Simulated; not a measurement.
# Preparing ScOF (P2_1/c) as a host crystal, part 4 of 4

Aim: the runs on the perfect crystal ScOF (P2_1/c) that a defect calculation needs first.

Plane-wave PAW DFT, LDA; relaxation of the host's cell and atoms; PAW set soft_1 (the session's first sound run).

So far. Step 3 (Dielectric tensors of the host): The principal values of the electronic dielectric tensor are 3.34, 3.98 and 4.07. The principal values of the static dielectric tensor are 8.42, 12.91 and 13.84.

## (7) Defect free supercell relaxed from displaced atoms

This step: plane-wave PAW DFT, LDA; relaxation of the defect-free supercell from random displacements, a test of the host's stability; PAW set soft_1.

Contents of pristine.rattled/input.yaml:

```yaml
crystal:
  lattice:
    - [-0.8941653333, 5.0664242265, 5.0783432806]
    - [4.1972390309, 0.0, 5.0670198018]
    - [5.0914043642, 5.0664242265, -0.0113234788]
  atoms:
    - { symbol: Sc, position: [0.0332559776, 0.2549432623, 0.4375693687] }
    - { symbol: Sc, position: [0.5332559776, 0.7549432623, 0.9375693687] }
    - { symbol: Sc, position: [0.4375693687, 0.7742313914, 0.5332559776] }
    - { symbol: Sc, position: [0.9375693687, 0.2742313914, 0.0332559776] }
    - { symbol: Sc, position: [0.4667440224, 0.2450567377, 0.0624306313] }
    - { symbol: Sc, position: [0.9667440224, 0.7450567377, 0.5624306313] }
    - { symbol: Sc, position: [0.0624306313, 0.7257686086, 0.9667440224] }
    - { symbol: Sc, position: [0.5624306313, 0.2257686086, 0.4667440224] }
    - { symbol: O, position: [0.1065085447, 0.9053972912, 0.6397634692] }
    - { symbol: O, position: [0.6065085447, 0.4053972912, 0.1397634692] }
    - { symbol: O, position: [0.1397634692, 0.3483306949, 0.1065085447] }
    - { symbol: O, position: [0.6397634692, 0.8483306949, 0.6065085447] }
    - { symbol: O, position: [0.3934914553, 0.5946027088, 0.8602365308] }
    - { symbol: O, position: [0.8934914553, 0.0946027088, 0.3602365308] }
    - { symbol: O, position: [0.3602365308, 0.1516693051, 0.3934914553] }
    - { symbol: O, position: [0.8602365308, 0.6516693051, 0.8934914553] }
    - { symbol: F, position: [0.0201319247, 0.6372642387, 0.3055962867] }
    - { symbol: F, position: [0.5201319247, 0.1372642387, 0.8055962867] }
    - { symbol: F, position: [0.3055962867, 0.5370075499, 0.5201319247] }
    - { symbol: F, position: [0.8055962867, 0.0370075499, 0.0201319247] }
    - { symbol: F, position: [0.4798680753, 0.8627357613, 0.1944037133] }
    - { symbol: F, position: [0.9798680753, 0.3627357613, 0.6944037133] }
    - { symbol: F, position: [0.1944037133, 0.9629924501, 0.9798680753] }
    - { symbol: F, position: [0.6944037133, 0.4629924501, 0.4798680753] }
basis:
  ecutwfc: 420
  xc_grid: 2
hamiltonian:
  xc: lda
  pseudopotentials: { kind: paw, paw: { folder: soft_1 }, xc_functional: pbe }
kpoints:
  mp_grid: { grid: [1, 1, 1], shift: [0.25, 0.25, 0.25] }
scf:
  occupations: { method: fermi_dirac, width: 0.01 }
  max_iter: 80
output:
  forces: true
relax:
  f_tol: 0.01
  max_steps: 120
  random_displacement: { amplitude: 0.08, seed: 2918 }
checkpoint:
  write: "../pristine.rattled.run"
  compress: false
  write_wavefunctions: false
  write_every: 100000
```

Started as:

```
> dft run input.yaml --threads 4 --pin off --max-ram 15073MiB --backend cpu --events-out ev --progress --plain --runs-dir out
```

Numbers of over 12 decimals in the logs are rounded to 6 here.

The log of the run:

```text
[...]
Crystal: 24 atoms, lattice volume = 261.891 Å³
Basis set: ecut = 420 eV, 5067 PW (Γ), exchange–correlation on 100×90×100 points (8 copies of the dense FFT grid, shifted against one another)
Bands: 120, of which v1, the nominal top of the filled ones, is band 96 counted from 1 (95 counted from 0)
Symmetry: 1 space group operations
k-points: 1
[...]
SCF iter   1: F=—  HF=-27602.129307 eV  |F-HF|=—  |Δ(HF+E_count)|=         —  Δρ=3.59e-1  dr2=4.61e2  ethr=3.10e-3  ⟨swp⟩=6.0  Hψ=445  notcnv=0  defer=6
[...]
SCF iter  12: F=-27554.067304 eV  HF=-27554.067305 eV  |F-HF|=5.72e-7  |Δ(HF+E_count)|=   1.97e-6  Δρ=1.93e-5  dr2=1.28e-6  ethr=1.30e-9  ⟨swp⟩=4.0  Hψ=364  notcnv=0
SCF 1 converged in 12 iterations: F = -27554.067304 eV  dr2 = 1.28e-6
[...]
relax step   1: F+E_penalty+E_count = -27554.06730406 eV  Δ(F+E_penalty+E_count) = +0.000e0 eV  max|allowed force component| = 1.584e0 eV/Å  Δτ_max = 0.0000 Å  (12 SCF iters, dr2 threshold 2.50e-6 eV, accepted)
[...]
relax step   2: F+E_penalty+E_count = -27554.61314902 eV  Δ(F+E_penalty+E_count) = -5.458e-1 eV  max|allowed force component| = 7.836e-1 eV/Å  Δτ_max = 0.0629 Å  (6 SCF iters, dr2 threshold 1.00e-4 eV, accepted)
relax step   3: F+E_penalty+E_count = -27554.91298720 eV  Δ(F+E_penalty+E_count) = -2.998e-1 eV  max|allowed force component| = 1.277e-1 eV/Å  Δτ_max = 0.1410 Å  (6 SCF iters, dr2 threshold 3.84e-5 eV, accepted)
relax step   4: F+E_penalty+E_count = -27554.92101899 eV  Δ(F+E_penalty+E_count) = -8.032e-3 eV  max|allowed force component| = 7.381e-2 eV/Å  Δτ_max = 0.0809 Å  (6 SCF iters, dr2 threshold 1.02e-6 eV, accepted)
relax step   5: F+E_penalty+E_count = -27554.92789202 eV  Δ(F+E_penalty+E_count) = -6.873e-3 eV  max|allowed force component| = 1.098e-2 eV/Å  Δτ_max = 0.0365 Å  (6 SCF iters, dr2 threshold 3.41e-7 eV, accepted)
relax step   6: F+E_penalty+E_count = -27554.92724047 eV  Δ(F+E_penalty+E_count) = +6.516e-4 eV  max|allowed force component| = 3.268e-2 eV/Å  Δτ_max = 0.0053 Å  (6 SCF iters, rejected (line search))
SCF iter   1: F=—  HF=-27554.928298 eV  |F-HF|=—  |Δ(HF+E_count)|=         —  Δρ=5.16e-4  dr2=6.00e-4  ethr=3.28e-6  ⟨swp⟩=2.0  Hψ=207  notcnv=0  defer=18
[...]
SCF iter   6: F=-27554.928021 eV  HF=-27554.928021 eV  |F-HF|=1.72e-8  |Δ(HF+E_count)|=   1.81e-8  Δρ=4.32e-6  dr2=3.57e-8  ethr=5.21e-11  ⟨swp⟩=4.0  Hψ=351  notcnv=0
SCF 7 converged in 6 iterations: F = -27554.928021 eV  dr2 = 3.57e-8
relax step   7: F+E_penalty+E_count = -27554.92802118 eV  Δ(F+E_penalty+E_count) = -1.292e-4 eV  max|allowed force component| = 5.945e-3 eV/Å  Δτ_max = 0.0026 Å  (6 SCF iters, accepted)
SCF converged after 6 iterations
Free energy (F): -27554.928021 eV
[...]
Internal energy: -27554.928021 eV  (E = F + TS)
E sigma→0 (E₀):  -27554.928021 eV
Fermi energy:    9.753730 eV
[...]
--- Forces (eV/Å), atoms counted from 1 ---
  atom   1  Sc     0.00110283     0.00222619    -0.00034062
  atom   2  Sc     0.00028183     0.00408377    -0.00002518
  atom   3  Sc    -0.00066270     0.00311726     0.00366182
  atom   4  Sc     0.00011999     0.00283848     0.00039975
  atom   5  Sc    -0.00126543    -0.00208636    -0.00079913
  atom   6  Sc    -0.00054494    -0.00594490    -0.00106869
  atom   7  Sc     0.00262730    -0.00177731    -0.00265103
  atom   8  Sc    -0.00135538    -0.00085640    -0.00238285
  atom   9  O      0.00118804     0.00046890    -0.00017919
  atom  10  O      0.00129251    -0.00186134    -0.00039849
  atom  11  O      0.00056559    -0.00342564     0.00183823
  atom  12  O      0.00064048    -0.00482802     0.00008845
  atom  13  O     -0.00184229     0.00001357    -0.00000046
  atom  14  O     -0.00101469     0.00121498     0.00076494
  atom  15  O     -0.00126814     0.00392292    -0.00045161
  atom  16  O     -0.00085631     0.00436141     0.00037908
  atom  17  F     -0.00208173    -0.00009704     0.00180142
  atom  18  F     -0.00075775    -0.00032476     0.00234979
  atom  19  F      0.00024216     0.00169582    -0.00183239
  atom  20  F     -0.00011925     0.00132025    -0.00192993
  atom  21  F      0.00175726    -0.00034069    -0.00159244
  atom  22  F      0.00173084     0.00018261    -0.00177323
  atom  23  F     -0.00052672    -0.00153637     0.00236015
  atom  24  F      0.00074393    -0.00236730     0.00178421
  max |Σ_I F_I| component: 2.59e-6 eV/Å
--- Relaxed structure (7 steps of the walk, 6 accepted, 0 SCFs on fresh bases) ---
  F+E_penalty+E_count = -27554.92802118 eV   max|allowed force component| = 5.945e-3 eV/Å
  atoms:
    - { symbol: Sc, position: [0.034614, 0.251561, 0.437248] }
    - { symbol: Sc, position: [0.534596, 0.751581, 0.937255] }
    - { symbol: Sc, position: [0.438386, 0.772374, 0.532769] }
    - { symbol: Sc, position: [0.938388, 0.272387, 0.032750] }
    - { symbol: Sc, position: [0.468588, 0.242664, 0.062288] }
    - { symbol: Sc, position: [0.968608, 0.742644, 0.562288] }
    - { symbol: Sc, position: [0.064813, 0.721834, 0.966763] }
    - { symbol: Sc, position: [0.564805, 0.221849, 0.466779] }
    - { symbol: O, position: [0.107315, 0.903752, 0.639720] }
    - { symbol: O, position: [0.607322, 0.403753, 0.139737] }
    - { symbol: O, position: [0.140476, 0.346220, 0.106569] }
    - { symbol: O, position: [0.640485, 0.846223, 0.606578] }
    - { symbol: O, position: [0.395878, 0.590469, 0.859825] }
    - { symbol: O, position: [0.895877, 0.090457, 0.359809] }
    - { symbol: O, position: [0.362711, 0.147995, 0.392975] }
    - { symbol: O, position: [0.862709, 0.647988, 0.892968] }
    - { symbol: F, position: [0.035439, 0.631940, 0.303723] }
    - { symbol: F, position: [0.535439, 0.131913, 0.803742] }
    - { symbol: F, position: [0.304646, 0.524298, 0.533976] }
    - { symbol: F, position: [0.804639, 0.024307, 0.033959] }
    - { symbol: F, position: [0.467768, 0.862251, 0.195841] }
    - { symbol: F, position: [0.967776, 0.362265, 0.695814] }
    - { symbol: F, position: [0.198541, 0.969900, 0.965599] }
    - { symbol: F, position: [0.698570, 0.469882, 0.465607] }
```

It took 8.5 s on 4 threads of Intel Xeon Platinum 8175M at 2.50GHz (Skylake/Cascade Lake), shared host; peak memory 0.53 GiB.

The steps of the relaxation:

```csv
step,energy less that of the first step (eV),largest force component (eV/Å)
1,0.0000,1.5838
2,-0.5458,0.7836
3,-0.8457,0.1277
4,-0.8537,0.0738
5,-0.8606,0.0110
6,-0.8599,0.0327
7,-0.8607,0.0059
```

Relaxation step 6 was tried and not accepted.

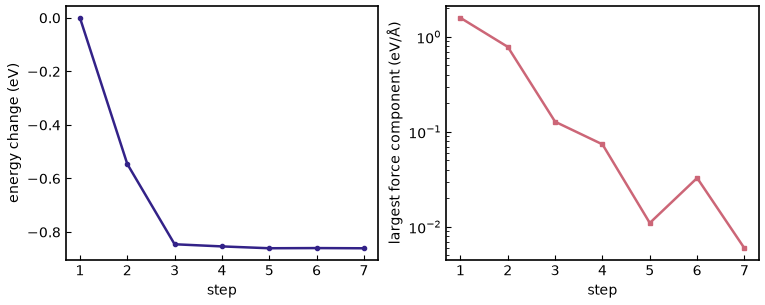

Energy and largest force along the relaxation.

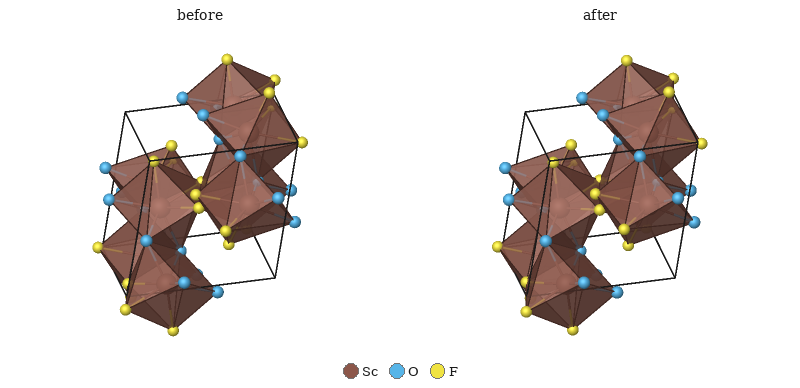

Before and after, at one scale.

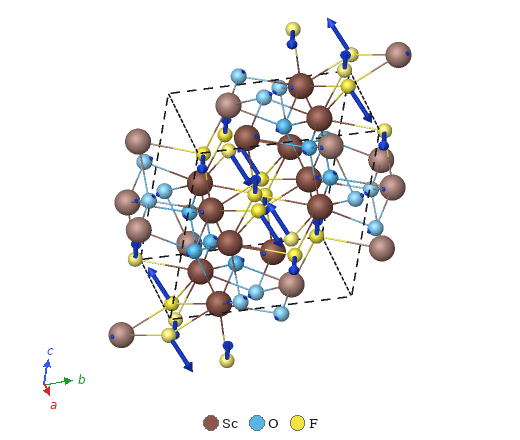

Displacements in the relaxation from the typed sites, exaggerated, the mean shift taken out; the longest in the cell stands for 0.09 Å. Some periodic images of atoms are drawn too.

The atoms that moved most (Å, from the sites as typed, ahead of the random displacement, the mean shift of all atoms taken out):

```csv
atom,dx,dy,dz,length
F19,0.033,0.058,-0.063,0.092
F20,0.033,0.058,-0.063,0.092
F23,-0.033,-0.058,0.063,0.092
F24,-0.033,-0.058,0.063,0.092
F17,-0.031,0.061,0.057,0.089
F18,-0.031,0.061,0.057,0.089
F21,0.031,-0.061,-0.057,0.089
F22,0.031,-0.061,-0.057,0.089
```

The relaxed structure:

```xyz
24
Lattice="-0.8942 5.0664 5.0783 4.1972 0.0000 5.0670 5.0914 5.0664 -0.0113" Properties=species:S:1:pos:R:3 pbc="T T T"
Sc    3.2511    2.3907    1.4455
Sc    7.4485    7.4570    6.5125
Sc    5.5624    4.9203    6.1339
Sc    0.4709    4.9202    6.1453
Sc    0.9167    2.6896    3.6085
Sc    5.1138    7.7562    8.6756
Sc    7.8939    5.2264    3.9757
Sc    2.8027    5.2264    3.9871
O     6.9544    3.7848    5.1171
O     1.8631    3.7849    5.1284
O     1.8701    1.2516    2.4665
O     6.0674    6.3181    7.5336
O     6.5021    6.3619    4.9926
O     1.4105    6.3618    5.0038
O     2.2976    3.8286    2.5874
O     6.4948    8.8950    7.6544
F     4.1671    1.7183    3.3786
F     4.1671    6.7849    3.3784
F     4.6469    4.2488    4.1977
F    -0.4446    4.2487    4.2090
F     4.1979    3.3621    6.7423
F     4.1978    8.4285    6.7424
F     8.8096    5.8980    5.9118
F     3.7182    5.8982    5.9232
```

The relaxation ends 36 meV an atom lower than the displaced start, with a largest force component of 0.0059 eV/Å.

## (8) What came out

```
primitive cell vectors, lengths                                      : 5.091, 5.066, 5.156 Å
electronic dielectric constant                                       : principal values (3.34, 3.98, 4.07)
static dielectric constant                                           : principal values (8.42, 12.91, 13.84)
gap on the k-mesh of the response run (PBEsol)                       : 4.68 eV
supercell relaxed in its symmetry less the displaced and relaxed one : 0.000 eV
energy an atom at one point at (¼, ¼, ¼) less that on the dense mesh : 0.007 eV
```

**Reading.** Step 6: First to last step the energy falls by 0.029 eV; the largest move, 0.09 Å, is that of F23 and 3 other atoms alike. Step 7: The energy fell by 0.861 eV from the randomly displaced start; against the sites as typed, F19 ends farthest off, by 0.09 Å, once the mean shift is taken out. The displaced cell ends within 0.01 eV of the symmetric one relaxed in its symmetry, so no lower structure shows in this supercell. The k-mesh can miss the band edges, so this gap is an upper bound at this level. All at zero temperature.

[Logs are printed without paths, hosts, clocks, repeated set-up lines and the standing remarks that a program may print on its own settings, such as how far it seeks lower states.]

[Hosts, paths, dates, database ids (printed as entryN), source tags and the programs' standing remarks are cut or masked in the printed files.]

[Runs of the host that timed out are not shown.]

[For some hosts the program warned that the k-mesh of the response run may be too coarse for force constants and the static dielectric constant; such warnings are not always shown.]
